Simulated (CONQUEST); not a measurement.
**MoTe2: single-point calculation**

MoTe2 (P6₃/mmc, 12 atoms in the cell), computed with Kohn-Sham DFT of a periodic cell, PBEsol, PseudoDojo NC PBEsol, no spin polarisation (CONQUEST 1.3).

The structure derives from an entry of the Crystallography Open Database.

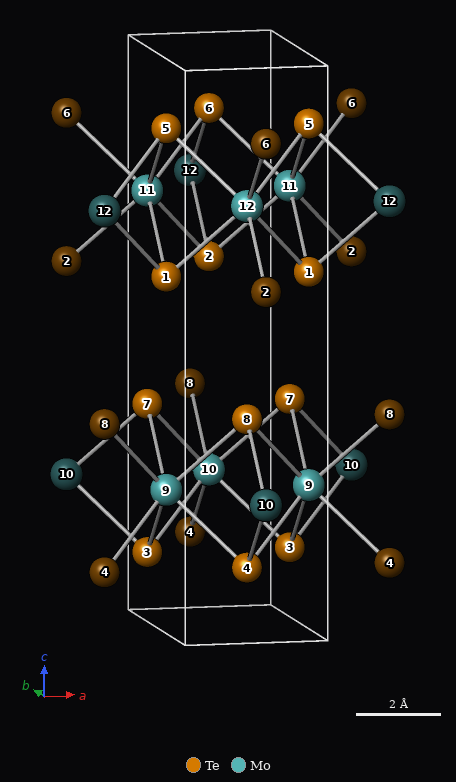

The structure as given in the input (ball-and-stick view of the cell of the calculation, seen slightly off an axis; neighbours outside the cell are drawn fainter; atoms are numbered from 1 in the order of the input). An atom can appear more than once, as a periodic image.

## Input
```
IO.Title Te2Mo
IO.Coordinates coords.dat
IO.FractionalAtomicCoords T
IO.Iprint 2
IO.Iprint_init 1
General.NumberOfSpecies 2
General.PseudopotentialType hamann
AtomMove.TypeOfRun static
AtomMove.FullStress T
Grid.GridCutoff 120
DM.SolutionMethod diagon
Diag.MPMesh T
Diag.GammaCentred T
Diag.MPMeshX 8
Diag.MPMeshY 5
Diag.MPMeshZ 2
Diag.kT 0.00183747
minE.SCTolerance 1e-6
SC.MaxIters 100
IO.AtomChargeOutput T
SC.KerkerPreCondition T
SC.KerkerFactor 0.3
SC.LinearMixingFactor 0.3
IO.DumpChargeDensity T
IO.DumpESPot T
%block ChemicalSpeciesLabel
1 127.600 Te
2 95.940 Mo
%endblock
```

Machine: 1 thread of Intel Xeon (Sapphire Rapids), 16 GiB of memory available, shared host.

Launched with:
```bash
OMP_NUM_THREADS=1 Conquest
```

## The program's output
```
Simulation cell dimensions:     6.6484 a0 x    11.5154 a0 x    26.4063 a0

      Atomic coordinates (a0)
         Atom         X         Y         Z  Species
            1    0.0000    3.8385   16.3983        1
            2    3.3242    9.5962   16.3983        1
            3    0.0000    7.6770    3.1952        1
            4    3.3242    1.9192    3.1952        1
            5    0.0000    3.8385   23.2111        1
            6    3.3242    9.5962   23.2111        1
            7    0.0000    7.6770   10.0080        1
            8    3.3242    1.9192   10.0080        1
            9    0.0000    3.8385    6.6016        2
           10    3.3242    9.5962    6.6016        2
           11    0.0000    7.6770   19.8047        2
           12    3.3242    1.9192   19.8047        2

         Monkhorst-Pack mesh:   8 x   5 x   2 gamma-centred
        This calculation includes non-local pseudopotentials,
         with a maximum core radius of      7.91802317

    Job title: Te2Mo
    Job to be run: static calculation

    Ground state search:
      Support functions represented with PAO basis
      1:1 PAO to SF mapping
      Non-spin-polarised electrons
      Solving for the K matrix using diagonalisation
      Using Fermi-Dirac smearing

    Integration grid size:     36 x   60 x  144

    Integration grid spacing:  0.185 a0 x 0.192 a0 x 0.183 a0

    Number of species:  2
    --------------------------------------------------------
    |   #  mass (au)  Charge (e)  SF Rad (a0)  NSF  Label  |
    --------------------------------------------------------
    |   1    127.600      16.000        7.101   18  Te     |
    |   2     95.940      14.000        8.253   19  Mo     |
    --------------------------------------------------------
          SCF tolerance:                 0.00000100
          SCF iterations:               100

    LibXC version:  6. 2. 2
    Using the GGA functional Perdew, Burke & Ernzerhof SOL
    Using the GGA functional Perdew, Burke & Ernzerhof SOL

           radial cut-off to be used is taken to be max PAO cut-off radius for this species:    6.869827

           greatest ang. mom. for making density from PAOs:  2

           radial cut-off to be used is taken to be max PAO cut-off radius for this species:    7.918023

           greatest ang. mom. for making density from PAOs:  2
    Minimum blocs/proc is     4860. Maximum blocs/proc is     4860
    set_atom_dens: In set_atomic_density, electrons :     184.000000000000
 matrix_size & matrix_size_padH =          220         220

    Screened ion int: energy:    -847.895878690929 Ha

    new_SC_potl: Starting.  Tolerance:  0.10000E-05

    PulayMixSC: Starting Pulay mixing, A_up =  0.300 A_dn =  0.300
    PulayMixSC: Spin non-polarised calculation.
    PulayMixSC: with Kerker preconditioning, q0 =  0.300
          Harris-Foulkes Energy            :     -1118.610502495732590 Ha
          GroundState Energy (E-(1/2)TS)   :     -1118.610503781264015 Ha
          Free Energy (E-TS)               :     -1118.610505066795440 Ha
          DFT Total Energy                 :     -1118.188363467333147 Ha
          Total number of electrons        :       184.000000000011681
    PulayMixSC: Pulay iteration     1 residual:              0.13948E-02
          Harris-Foulkes Energy            :     -1118.553405011307404 Ha
          GroundState Energy (E-(1/2)TS)   :     -1118.553406114504696 Ha
          Free Energy (E-TS)               :     -1118.553407217702215 Ha
          DFT Total Energy                 :     -1118.385721384367343 Ha
          Total number of electrons        :       184.000054460047778
    PulayMixSC: Pulay iteration     2 residual:              0.96411E-03
          Harris-Foulkes Energy            :     -1118.508450004600036 Ha
          GroundState Energy (E-(1/2)TS)   :     -1118.508451860253444 Ha
          Free Energy (E-TS)               :     -1118.508453715906626 Ha
          DFT Total Energy                 :     -1118.466586638110130 Ha
          Total number of electrons        :       184.000163274747933
    PulayMixSC: Pulay iteration     3 residual:              0.33857E-03
          Harris-Foulkes Energy            :     -1118.503434332750658 Ha
          GroundState Energy (E-(1/2)TS)   :     -1118.503435497612145 Ha
          Free Energy (E-TS)               :     -1118.503436662473860 Ha
          DFT Total Energy                 :     -1118.485995624201678 Ha
          Total number of electrons        :       184.000169610736890
    PulayMixSC: Pulay iteration     4 residual:              0.31390E-03
          Harris-Foulkes Energy            :     -1118.499089431399625 Ha
          GroundState Energy (E-(1/2)TS)   :     -1118.499091301350290 Ha
          Free Energy (E-TS)               :     -1118.499093171300956 Ha
          DFT Total Energy                 :     -1118.484529185385099 Ha
          Total number of electrons        :       184.000203339144889
    PulayMixSC: Pulay iteration     5 residual:              0.13004E-03
          Harris-Foulkes Energy            :     -1118.497353355361838 Ha
          GroundState Energy (E-(1/2)TS)   :     -1118.497354830619770 Ha
          Free Energy (E-TS)               :     -1118.497356305877474 Ha
          DFT Total Energy                 :     -1118.495811259082529 Ha
          Total number of electrons        :       184.000170715413930
    PulayMixSC: Pulay iteration     6 residual:              0.41760E-04
          Harris-Foulkes Energy            :     -1118.497369396005070 Ha
          GroundState Energy (E-(1/2)TS)   :     -1118.497370921259289 Ha
          Free Energy (E-TS)               :     -1118.497372446513737 Ha
          DFT Total Energy                 :     -1118.494923090223210 Ha
          Total number of electrons        :       184.000178558494042
    PulayMixSC: Pulay iteration     7 residual:              0.57350E-04
          Harris-Foulkes Energy            :     -1118.497047062409592 Ha
          GroundState Energy (E-(1/2)TS)   :     -1118.497048424612331 Ha
          Free Energy (E-TS)               :     -1118.497049786815296 Ha
          DFT Total Energy                 :     -1118.496936258666210 Ha
          Total number of electrons        :       184.000182384742004
    PulayMixSC: Pulay iteration     8 residual:              0.15319E-04
          Harris-Foulkes Energy            :     -1118.497038549595345 Ha
          GroundState Energy (E-(1/2)TS)   :     -1118.497039911331740 Ha
          Free Energy (E-TS)               :     -1118.497041273067907 Ha
          DFT Total Energy                 :     -1118.496952021120251 Ha
          Total number of electrons        :       184.000182298716652
    PulayMixSC: Pulay iteration     9 residual:              0.13506E-04
          Harris-Foulkes Energy            :     -1118.497019635882225 Ha
          GroundState Energy (E-(1/2)TS)   :     -1118.497020991797854 Ha
          Free Energy (E-TS)               :     -1118.497022347713710 Ha
          DFT Total Energy                 :     -1118.497005730912861 Ha
          Total number of electrons        :       184.000179951513928
    PulayMixSC: Pulay iteration    10 residual:              0.81644E-05
          Harris-Foulkes Energy            :     -1118.497017967557667 Ha
          GroundState Energy (E-(1/2)TS)   :     -1118.497019271427234 Ha
          Free Energy (E-TS)               :     -1118.497020575296574 Ha
          DFT Total Energy                 :     -1118.497014064183531 Ha
          Total number of electrons        :       184.000176694270152
    PulayMixSC: Pulay iteration    11 residual:              0.56183E-05
          Harris-Foulkes Energy            :     -1118.497017503508232 Ha
          GroundState Energy (E-(1/2)TS)   :     -1118.497018806139295 Ha
          Free Energy (E-TS)               :     -1118.497020108770357 Ha
          DFT Total Energy                 :     -1118.497014422352549 Ha
          Total number of electrons        :       184.000177651573949
    PulayMixSC: Pulay iteration    12 residual:              0.48806E-05
          Harris-Foulkes Energy            :     -1118.497015865856156 Ha
          GroundState Energy (E-(1/2)TS)   :     -1118.497017165983834 Ha
          Free Energy (E-TS)               :     -1118.497018466111513 Ha
          DFT Total Energy                 :     -1118.497015493734352 Ha
          Total number of electrons        :       184.000183228890734
    PulayMixSC: Pulay iteration    13 residual:              0.13213E-05
          Harris-Foulkes Energy            :     -1118.497015974691294 Ha
          GroundState Energy (E-(1/2)TS)   :     -1118.497017275445614 Ha
          Free Energy (E-TS)               :     -1118.497018576200162 Ha
          DFT Total Energy                 :     -1118.497015758224734 Ha
          Total number of electrons        :       184.000182054580080
    PulayMixSC: Pulay iteration    14 residual:              0.10517E-05
          Harris-Foulkes Energy            :     -1118.497015791404920 Ha
          GroundState Energy (E-(1/2)TS)   :     -1118.497017094424564 Ha
          Free Energy (E-TS)               :     -1118.497018397444208 Ha
          DFT Total Energy                 :     -1118.497015641273720 Ha
          Total number of electrons        :       184.000180166081918
    PulayMixSC: Pulay iteration    15 residual:              0.49189E-06
    PulayMixSC: Reached SCF tolerance of  0.49189E-06 after     15 iterations
      | Number of electrons      =       184.000180
      |* band energy as 2Tr[K.H] =      -201.634974871835254 Ha
      |  screened ion-ion energy =      -847.895878690929180 Ha
      |  Ha correction           =         4.270330039020804 Ha
      |  XC correction           =       -73.236568134476855 Ha
      | GS Energy as E-(1/2)TS   =     -1118.497017094424564 Ha
      | Free Energy as E-TS      =     -1118.497018397444208 Ha
      |* Harris-Foulkes energy   =     -1118.497015791404920 Ha
      |* DFT total energy        =     -1118.497015641273720 Ha
      |  estimated accuracy      =        -0.000000150131200 Ha

    force: Forces on atoms (Ha/a0)
    force:  Atom   X              Y              Z
    force:     1  -0.0000000091  -0.0000148194  -0.0062436393
    force:     2  -0.0000000092  -0.0000148273  -0.0062436393
    force:     3  -0.0000000099   0.0000148254  -0.0062436393
    force:     4  -0.0000000099   0.0000148365  -0.0062436393
    force:     5  -0.0000000063  -0.0000148130   0.0062436393
    force:     6  -0.0000000063  -0.0000148318   0.0062436393
    force:     7  -0.0000000128   0.0000148278   0.0062436393
    force:     8  -0.0000000128   0.0000148321   0.0062436393
    force:     9  -0.0000000048  -0.0001129585   0.0000000000
    force:    10  -0.0000000050  -0.0001129672  -0.0000000000
    force:    11  -0.0000000046   0.0001129673  -0.0000000000
    force:    12  -0.0000000046   0.0001129715   0.0000000000

    force: Maximum force :        0.00624364(Ha/a0) on atom         4 in z direction
    force: Force Residual:        0.00509834 Ha/a0
    force: Total stress:         -1.49107908    -0.00000009    -0.00000003 GPa
                            -0.00000088    -1.38195250     0.00000000
                             0.00000000     0.00000000    -2.18756246
    force: Average pressure:      1.68686468 GPa

    force: Finished force
    get_E_and_F: Change in energy during last step of electronic optimisation:  0.18329E-06

    BIBLIOGRAPHY: Please consider citing the following references in the conquest.bib file

    CONQUEST:         Bowler2002pt, Miyazaki2004, Nakata2020
    Basis:            Bowler2019
    DM:               Bowler:2006xr
    Pseudopotentials: Hamann2013, Bowler2019
    XC references from LibXC:
```

## File coords.dat
```
    6.6484344517     0.0000000000     0.0000000000
    0.0000000000    11.5154262607     0.0000000000
    0.0000000000     0.0000000000    26.4062769751
12
  0.0000000000   0.3333333330   0.6210000000 1 T T T
  0.5000000000   0.8333333330   0.6210000000 1 T T T
  0.0000000000   0.6666666670   0.1210000000 1 T T T
  0.5000000000   0.1666666670   0.1210000000 1 T T T
  0.0000000000   0.3333333330   0.8790000000 1 T T T
  0.5000000000   0.8333333330   0.8790000000 1 T T T
  0.0000000000   0.6666666670   0.3790000000 1 T T T
  0.5000000000   0.1666666670   0.3790000000 1 T T T
  0.0000000000   0.3333333330   0.2500000000 2 T T T
  0.5000000000   0.8333333330   0.2500000000 2 T T T
  0.0000000000   0.6666666670   0.7500000000 2 T T T
  0.5000000000   0.1666666670   0.7500000000 2 T T T
```

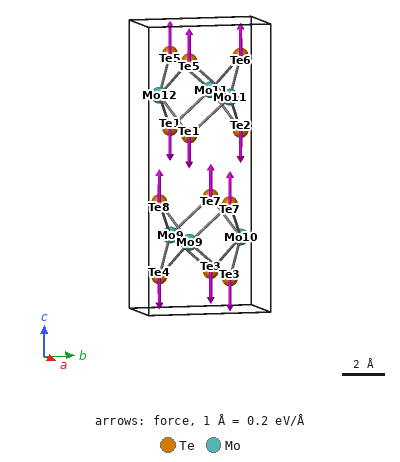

Forces on the atoms as pink arrows (ball-and-stick view of the cell of the calculation, seen slightly off an axis; atoms are numbered from 1 in the order of the input); the smallest are left out. The largest act on all 8 Te atoms (0.32 eV/Å). The geometry is not a stationary point of this energy.

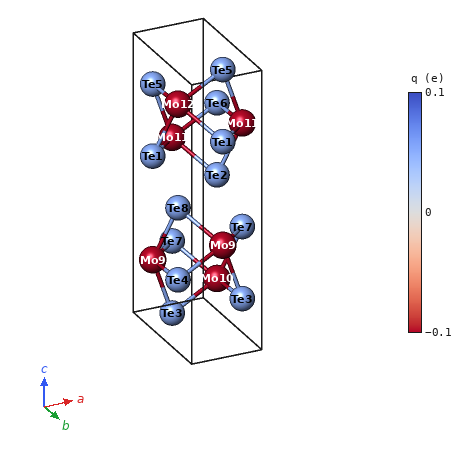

Mulliken charges, as the colour of each atom (ball-and-stick view of the cell of the calculation, seen at an oblique angle; atoms are numbered from 1 in the order of the input). By element: Te +0.05 and Mo −0.10 e.

## Key numbers

| quantity | value |
| --- | --- |
| outcome | converged |
| space group (tolerance 0.01 Å) | P6₃/mmc (194) |
| electrons treated | 184 |
| free energy | −30435.8544 eV |
| gap on the k-point mesh | 0.69 eV |
| pressure | 1.69 GPa |
| largest force (length of the vector) | 0.321 eV/Å |
| wall time | 5.7 min |
| peak memory | 2.3 GiB |
